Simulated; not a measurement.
System: BaMg₂Sb₂, space group P-3m1 (No. 164).

Starting cell:
```yaml
crystal:
  lattice:
    - [4.79042, 0.00000, 0.00000]
    - [-2.39521, 4.14863, 0.00000]
    - [0.00000, 0.00000, 8.19131]
  atoms:
    - { symbol: Ba, position: [0.00000, 0.00000, 0.00000] }
    - { symbol: Mg, position: [0.33333, 0.66667, 0.62311] }
    - { symbol: Mg, position: [0.66667, 0.33333, 0.37689] }
    - { symbol: Sb, position: [0.33333, 0.66667, 0.26924] }
    - { symbol: Sb, position: [0.66667, 0.33333, 0.73076] }
```

How it was computed, with an electronic-structure code: Born effective charges by linear response at the zone centre, in units of the proton charge, Cartesian axes of the given cell; DFT, PBE, plane waves, PAW. Level: PBE, no spin polarisation.

periodic directions 3; potentials PAW; wave cutoff 420 eV; k mesh 6×6×4.

Describe the result: the mean Born effective charge of each atom. The cases: Ba; Mg 1; Mg 2; Sb 1; Sb 2.

Sb 1 and Sb 2 share the largest size, 3.14 e, and the charges add up to 0.00 e. Ba is the most anisotropic: its diagonal components run from 2.41 to 3.40 e.

| atom | mean Born effective charge (e) | Born charge xx (e) | Born charge zz (e) |
| --- | --- | --- | --- |
| Ba | 2.74 | 2.412 | 3.399 |
| Mg 1 | 1.77 | 1.849 | 1.614 |
| Mg 2 | 1.77 | 1.849 | 1.614 |
| Sb 1 | −3.14 | −3.055 | −3.313 |
| Sb 2 | −3.14 | −3.055 | −3.313 |

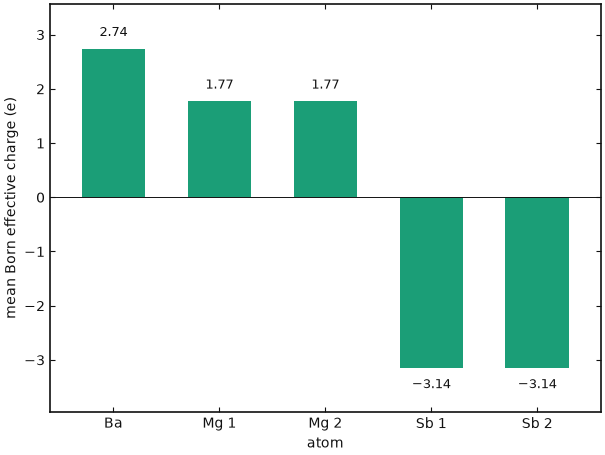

Cost: the run behind this (5 atoms in its input) took 2.6 min of wall time on 2 threads of AMD EPYC 7R13 (Zen 3), with a peak memory of 2.2 GiB. Launch command: `dft run input.yaml --threads 2 --pin off --max-ram 20275MiB --backend cpu --events-out ev --progress --plain --runs-dir out`. The host was shared, and the program was a development build.
